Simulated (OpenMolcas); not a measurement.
Multiconfigurational calculation for Bi⁺

System: Bi⁺.
Method: state-averaged SS-CASPT2, IPEA shift 0.3, imaginary shift 0.3 hartree, closed shells 4f 5s 5p 5d 6s correlated, active space 2 electrons in the shell 6p, basis ANO-R2, X2C scalar Hamiltonian, spin-orbit coupling by RASSI with atomic mean-field integrals (OpenMolcas).

## Output (extracts)
```
--- CASPT2 ---
Orbital specifications:
      -----------------------

      Symmetry species                           1   2
                                                ag  au
      Frozen orbitals                           14   9
      Inactive orbitals                          7  10
      Active orbitals                            0   3
      Secondary orbitals                        21  20
      Deleted orbitals                           0   0
      Number of basis functions                 42  42
Type of calculation                        MS-CASPT2
      Fock operator                              state-specific
      IPEA shift                                 0.30
      Real shift                                 0.00
      Imaginary shift                            0.30
      The input orbitals will be transformed to quasi-canonical
Reference energy:      -21529.1655203093
      E2 (Non-variational):      -0.8066155549
      Shift correction:          -0.0024884234
      E2 (Variational):          -0.8091039783
      Total energy:          -21529.9746242876
      Residual norm:              0.0000003246
      Reference weight:           0.89478
      Contributions to the CASPT2 correlation energy
      Active & Virtual Only:         -0.0031625686
      One Inactive Excited:          -0.0756421851
      Two Inactive Excited:          -0.7278108012
Reference energy:      -21529.1655203093
      E2 (Non-variational):      -0.8066155549
      Shift correction:          -0.0024884234
      E2 (Variational):          -0.8091039783
      Total energy:          -21529.9746242876
      Residual norm:              0.0000003246
      Reference weight:           0.89478
      Contributions to the CASPT2 correlation energy
      Active & Virtual Only:         -0.0031625686
      One Inactive Excited:          -0.0756421851
      Two Inactive Excited:          -0.7278108012
::    CASPT2 Root  1     Total energy: -21529.97462429
::    CASPT2 Root  2     Total energy: -21529.97462429
::    CASPT2 Root  3     Total energy: -21529.97462429
::    MS-CASPT2 Root  1     Total energy: -21529.97462429
::    MS-CASPT2 Root  2     Total energy: -21529.97462429
::    MS-CASPT2 Root  3     Total energy: -21529.97462429
--- CASPT2 ---
Orbital specifications:
      -----------------------

      Symmetry species                           1   2
                                                ag  au
      Frozen orbitals                           14   9
      Inactive orbitals                          7  10
      Active orbitals                            0   3
      Secondary orbitals                        21  20
      Deleted orbitals                           0   0
      Number of basis functions                 42  42
Type of calculation                        MS-CASPT2
      Fock operator                              state-specific
      IPEA shift                                 0.30
      Real shift                                 0.00
      Imaginary shift                            0.30
      The input orbitals will be transformed to quasi-canonical
Reference energy:      -21529.1237611328
      E2 (Non-variational):      -0.8139001214
      Shift correction:          -0.0028507868
      E2 (Variational):          -0.8167509082
      Total energy:          -21529.9405120410
      Residual norm:              0.0000003341
      Reference weight:           0.89098
      Contributions to the CASPT2 correlation energy
      Active & Virtual Only:         -0.0072023224
      One Inactive Excited:          -0.0782617444
      Two Inactive Excited:          -0.7284360545
Reference energy:      -21529.1237611327
      E2 (Non-variational):      -0.8138629418
      Shift correction:          -0.0028466574
      E2 (Variational):          -0.8167095992
      Total energy:          -21529.9404707320
      Residual norm:              0.0000003300
      Reference weight:           0.89102
      Contributions to the CASPT2 correlation energy
      Active & Virtual Only:         -0.0072023185
      One Inactive Excited:          -0.0782672998
      Two Inactive Excited:          -0.7283933235
::    CASPT2 Root  1     Total energy: -21529.94051204
::    CASPT2 Root  2     Total energy: -21529.94047073
::    CASPT2 Root  3     Total energy: -21529.94077544
::    CASPT2 Root  4     Total energy: -21529.94044740
::    CASPT2 Root  5     Total energy: -21529.94078852
::    CASPT2 Root  6     Total energy: -21529.89046405
::    MS-CASPT2 Root  1     Total energy: -21529.94084612
::    MS-CASPT2 Root  2     Total energy: -21529.94079132
::    MS-CASPT2 Root  3     Total energy: -21529.94070202
::    MS-CASPT2 Root  4     Total energy: -21529.94044214
::    MS-CASPT2 Root  5     Total energy: -21529.94041045
::    MS-CASPT2 Root  6     Total energy: -21529.89026613
```

## Spin-orbit levels, grouped by J and assigned

```
Configuration  Level  E (cm⁻¹)  LS purity (%)  Landé g
          6p²    ³P₀         0             85        –
          6p²    ³P₁    11,070            100    1.501
          6p²    ³P₂    15,140             58    1.291
          6p²    ¹D₂    29,720             58    1.210
          6p²    ¹S₀    40,610             85        –
```

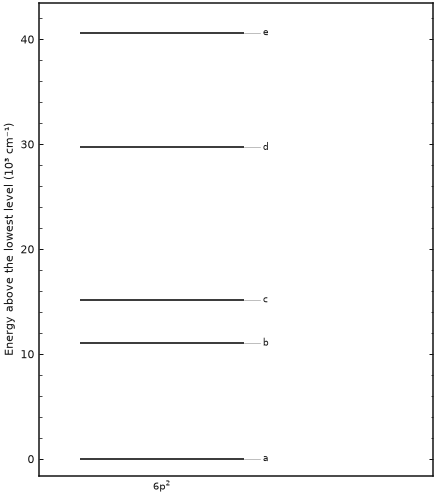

Fig. 1: The lowest computed levels of Bi⁺ (bismuth, Z = 83), 5 of them lettered. a: 6p² ³P₀ at 0; b: 6p² ³P₁ at 11,100 cm⁻¹; c: 6p² ³P₂ at 15,100 cm⁻¹; d: 6p² ¹D₂ at 29,700 cm⁻¹; e: 6p² ¹S₀ at 40,600 cm⁻¹.

## Input file
```
&GATEWAY
Coord
1

Bi 0.0 0.0 0.0
Basis=ANO-R2
Group=XYZ
NoMove
AngMom=0.0 0.0 0.0
AMFI
&SEWARD
&RASSCF
FileOrb=start.orb
Symmetry=1
Spin=3
nActEl=2 0 0
Inactive=21 19
Ras2=0 3
CIRoot=3 3 1
SDav=3
CIMx=300
Iter=120 100
PrWF=0.3
OrbListing=Nothing
MaxOrb=0
Atom
>>> COPY $Project.JobIph JOB001
&RASSCF
FileOrb=start.orb
Symmetry=1
Spin=1
nActEl=2 0 0
Inactive=21 19
Ras2=0 3
CIRoot=6 6 1
SDav=6
CIMx=300
Iter=120 100
PrWF=0.3
OrbListing=Nothing
MaxOrb=0
Atom
CIOnly
>>> COPY $Project.JobIph JOB002
&RASSI
NrOfJobIphs=2 3 6
1 2 3
1 2 3 4 5 6
IphNames
JOB001
JOB002
EJob
SpinOrbit
DIPRint=1.0
SOCoupling=1000.0
Subsets=2
MEES
Property=10
'ANGMOM' 1 'ANGMOM' 2 'ANGMOM' 3 'MLTPL  1' 1 'MLTPL  1' 2 'MLTPL  1' 3
'AMFI' 1 'AMFI' 2 'AMFI' 3 'MLTPL  2' 6
SOProperty=3
'ANGMOM' 1 'ANGMOM' 2 'ANGMOM' 3
>>> COPY JOB001 $Project.JobIph
&CASPT2
Multistate=3 1 2 3
Frozen=14 9
IPEA=0.3
Imaginary=0.3
MaxIter=60
WThr=0.0 0.3 0.05
PrWF=0.5
NoMix
>>> COPY JOB002 $Project.JobIph
&CASPT2
Multistate=6 1 2 3 4 5 6
Frozen=14 9
IPEA=0.3
Imaginary=0.3
MaxIter=60
WThr=0.0 0.3 0.05
PrWF=0.5
NoMix
```

The file start.orb holds starting orbitals from an earlier step. A driver script formed the levels outside the program, from RASSI's spin-orbit matrix and the CASPT2 energies (for multi-state variants, the effective Hamiltonian), averaged over the components of each term or state. The log and the time are those of the CASPT2 step.

Run as:
```bash
OMP_NUM_THREADS=1 MOLCAS_MEM=2252 MOLCAS_PROJECT=a pymolcas a.inp > a.log  # once for each step of the input, in one work folder
```

## Key numbers

- outcome: converged
- lowest level: 6p² ³P₀
- first excited level: 6p² ³P₁, 11,067 cm⁻¹
- energy of the lowest spin-free term: −21529.97462 hartree
- energy of the lowest spin-orbit level: −21530.04823 hartree
- CASPT2 correlation energy: −0.8091 hartree
- largest spread among components of a term: 74.9 cm⁻¹
- lowest reference weight: 0.884
- hardware: 1 thread of Arm Neoverse V1, 24 GiB of memory available, shared host
- wall time: 3.3 s

## Notes

The components of ¹D, which symmetry makes degenerate, are split by 75 cm⁻¹ in CASPT2. This is an artefact; the levels of such states rest on averages and are uncertain by about as much. The run is of multi-state type; this report uses its single-state energies. Limits: spin-orbit splittings of 6p ions too small; only configurations of the active space are included.
